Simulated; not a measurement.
# The false plateau in GW convergence: ZnSe (Stilleite), part 2 of 2

Can the band sum of G0W0 be converged at a fixed screening cutoff? A test on ZnSe (Stilleite).

G0W0 on PBE, plane waves, PAW; PAW set soft_1. Known limits of the many-body steps: not at the basis limit; no spin-orbit coupling.

So far. Step 7 (189 empty bands, screening to 150 eV): The G0W0 gap on the mesh is 2.381 eV.

## 8. 337 empty bands, screening to 220 eV

input.yaml

```yaml
crystal:
  lattice:
    - [0.0, 2.8338, 2.8338]
    - [2.8338, 0.0, 2.8338]
    - [2.8338, 2.8338, 0.0]
  atoms:
    - { symbol: Zn, position: [0.0, 0.0, 0.0] }
    - { symbol: Se, position: [0.25, 0.25, 0.25] }
kpoints:
  mp_grid: { grid: [6, 6, 6] }
hamiltonian:
  xc: pbe
  pseudopotentials: { kind: paw, paw: { folder: soft_1 } }
scf:
  occupations: { method: fixed }
gw:
  n_empty_bands: 337
  ecut_chi: 220
  qp_bands: [v2, c2]
  qp_kpoints: band_edges
  screening: { model: contour_deformation }
```

Started as:

```
dft run input.yaml --threads 3 --pin off --max-ram 92160MiB --backend cuda --events-out ev --progress --plain --runs-dir out --devices 1 --max-vram 13GiB
```

Numbers of over 12 decimals in the logs are rounded to 6 here.

Output:

```text
GPUs: using 1 of 1 available (devices: 1).
[...]
GPU FFT provider: cuFFT
GPU libraries: cuBLAS 13.8.2, cuFFT 12.4.0, cuSOLVER 12.3.4
Crystal: 2 atoms, lattice volume = 45.513 Å³
Basis set: ecut = 420 eV, 893 PW (Γ)
Bands: 18, of which v1, the nominal top of the filled ones, is band 14 counted from 1 (13 counted from 0)
Symmetry: 24 space group operations
[...]
k-points: 16 of 216 (time reversal used)
[...]
1    16     12.4158    -7.6970    -4.4637   -12.3082  0.7704    12.5640    12.5634  root
[...]
12    13      4.3580   -18.3308     2.4415   -14.9110  0.7441     3.3348     3.3796  root
    12    14      4.3580   -18.3308     2.4415   -14.9110  0.7441     3.3348     3.3796  root
    12    15      9.5320    -7.0757    -3.6274   -10.6440  0.7953     9.4730     9.4729  root
    12    16     10.0068    -9.0050    -3.8947   -13.0760  0.7845    10.1837    10.1831  root
[key lines of the parts left out:]
SCF converged after 8 iterations
Free energy (F): -8789.532596 eV
Fermi energy:    6.544767 eV
```

Elapsed: 52 s, on 1 × NVIDIA H100 80GB HBM3 (shared by 6 runs) with 3 threads of AMD EPYC 7R13 (Zen 3), shared host; peak memory 1.6 GiB; 71 s of CPU time.

The G0W0 gap on the mesh is 2.364 eV.

## 9. 103 empty bands, screening to 300 eV

input.yaml: that of step 8 with these lines changed.

```diff
@@ -16,4 +16,4 @@
 gw:
-  n_empty_bands: 337
-  ecut_chi: 220
+  n_empty_bands: 103
+  ecut_chi: 300
   qp_bands: [v2, c2]
```

Output:

```text
GPUs: using 1 of 1 available (devices: 1).
[...]
GPU FFT provider: cuFFT
GPU libraries: cuBLAS 13.8.2, cuFFT 12.4.0, cuSOLVER 12.3.4
Crystal: 2 atoms, lattice volume = 45.513 Å³
Basis set: ecut = 420 eV, 893 PW (Γ)
Bands: 18, of which v1, the nominal top of the filled ones, is band 14 counted from 1 (13 counted from 0)
Symmetry: 24 space group operations
[...]
k-points: 16 of 216 (time reversal used)
[...]
1    16     12.4158    -7.6970    -4.3013   -12.3082  0.7702    12.7285    12.7257  root
[...]
12    13      4.3580   -18.3308     2.6080   -14.9110  0.7438     3.5205     3.5462  root
    12    14      4.3580   -18.3308     2.6080   -14.9110  0.7438     3.5205     3.5462  root
    12    15      9.5320    -7.0757    -3.5143   -10.6440  0.7950     9.5861     9.5860  root
    12    16     10.0068    -9.0050    -3.7404   -13.0760  0.7844    10.3399    10.3374  root
[key lines of the parts left out:]
SCF converged after 8 iterations
Free energy (F): -8789.532596 eV
Fermi energy:    6.544767 eV
```

Elapsed: 34 s, on 1 × NVIDIA H100 80GB HBM3 (shared by 6 runs) with 3 threads; peak memory 2 GiB.

The G0W0 gap on the mesh is 2.366 eV.

## 10. 537 empty bands, screening to 300 eV

input.yaml: that of step 9 with these lines changed.

```diff
@@ -16,3 +16,3 @@
 gw:
-  n_empty_bands: 103
+  n_empty_bands: 537
   ecut_chi: 300
```

Output:

```text
GPUs: using 1 of 1 available (devices: 1).
[...]
GPU FFT provider: cuFFT
GPU libraries: cuBLAS 13.8.2, cuFFT 12.4.0, cuSOLVER 12.3.4
Crystal: 2 atoms, lattice volume = 45.513 Å³
Basis set: ecut = 420 eV, 893 PW (Γ)
Bands: 18, of which v1, the nominal top of the filled ones, is band 14 counted from 1 (13 counted from 0)
Symmetry: 24 space group operations
[...]
k-points: 16 of 216 (time reversal used)
[...]
9    16     10.4590    -8.9547    -4.1271   -13.2166  0.7794    10.5941    10.5937  root
    12    13      4.3580   -18.3308     2.4069   -14.9110  0.7440     3.2926     3.3450  root ?
    12    14      4.3580   -18.3308     2.4069   -14.9110  0.7440     3.2926     3.3450  root ?
    12    15      9.5320    -7.0757    -3.6425   -10.6440  0.7953     9.4579     9.4578  root
    12    16     10.0068    -9.0050    -3.9189   -13.0760  0.7845    10.1594    10.1589  root
[key lines of the parts left out:]
SCF converged after 8 iterations
Free energy (F): -8789.532596 eV
Fermi energy:    6.544767 eV
```

The job ended after 76 s (1 × NVIDIA H100 80GB HBM3 (shared by 6 runs) with 3 threads; peak memory 2.3 GiB).

The G0W0 gap on the mesh is 2.368 eV.

## 11. The grid

Start PBE, 6×6×6 mesh. Times are wall times on 1 × NVIDIA H100 80GB HBM3 (shared by 6 runs) with 3 threads of AMD EPYC 7R13 (Zen 3), shared host, good to a factor of about two.

```csv
cutoff (eV),plane waves at q = 0,bands summed,gap (eV),Σc valence (eV),Σc conduction (eV),time
50,27,50,2.455,2.48,-3.29,12 s
50,27,203,2.396,2.30,-3.54,24 s
100,113,117,2.398,2.23,-3.60,20 s
100,113,551,2.378,2.11,-3.74,68 s
150,181,50,2.395,2.55,-3.28,24 s
150,181,203,2.381,2.10,-3.75,19 s
220,331,351,2.364,2.01,-3.85,52 s
300,537,117,2.366,2.23,-3.63,34 s
300,537,551,2.368,1.97,-3.89,76 s
```

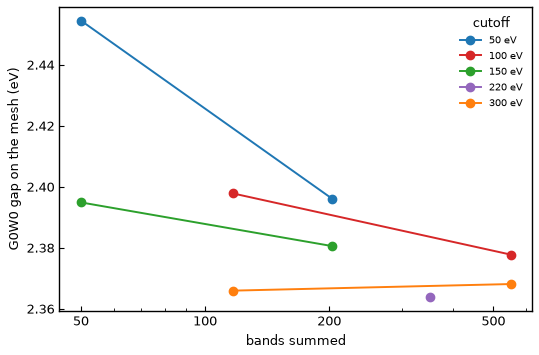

The gap against bands, one line for each screening cutoff.

## 12. Outcome

| Quantity | Value |
| --- | --- |
| 50 bands, 50 eV | 2.455 eV |
| 203 bands, 50 eV | 2.396 eV |
| 117 bands, 100 eV | 2.398 eV |
| 551 bands, 100 eV | 2.378 eV |
| 50 bands, 150 eV | 2.395 eV |
| 203 bands, 150 eV | 2.381 eV |
| 351 bands, 220 eV | 2.364 eV |
| 117 bands, 300 eV | 2.366 eV |
| 551 bands, 300 eV | 2.368 eV |
| mesh and start | 6×6×6, PBE |

At 50 eV, going from 50 to 203 bands moves the gap by −0.06 eV. At 100 eV, going from 117 to 551 bands moves the gap by −0.02 eV. At 150 eV, going from 50 to 203 bands moves the gap by −0.01 eV. At 300 eV, going from 117 to 551 bands moves the gap by +0.002 eV. At 50 bands, raising the cutoff from 50 to 150 eV moves it by −0.06 eV. At 203 bands, raising the cutoff from 50 to 150 eV moves it by −0.02 eV. At 117 bands, raising the cutoff from 100 to 300 eV moves it by −0.03 eV. At 551 bands, raising the cutoff from 100 to 300 eV moves it by −0.01 eV. Gaps are over the mesh's points; an edge off the mesh would be missed. A low cutoff hides what high bands add, so a band series at one cutoff can look settled before the gap is. The many-body steps are scalar-relativistic: spin-orbit coupling is not in them.

[Paths, hosts, dates, memory and timing lines, banners, echoed tables and standing remarks are left out of the program output.]

[Logs are printed without paths, hosts, clocks, repeated set-up lines and the standing remarks that a program may print on its own settings, such as how far it seeks lower states.]

[Runs of the session that timed out or met a known fault of the program may be left out.]

[Cells called generated may have been cut or substituted from an entry of the Crystallography Open Database or the Materials Project.]

[Hosts, paths, dates, database ids (printed as entryN), source tags and the programs' standing remarks are cut or masked in the printed files.]
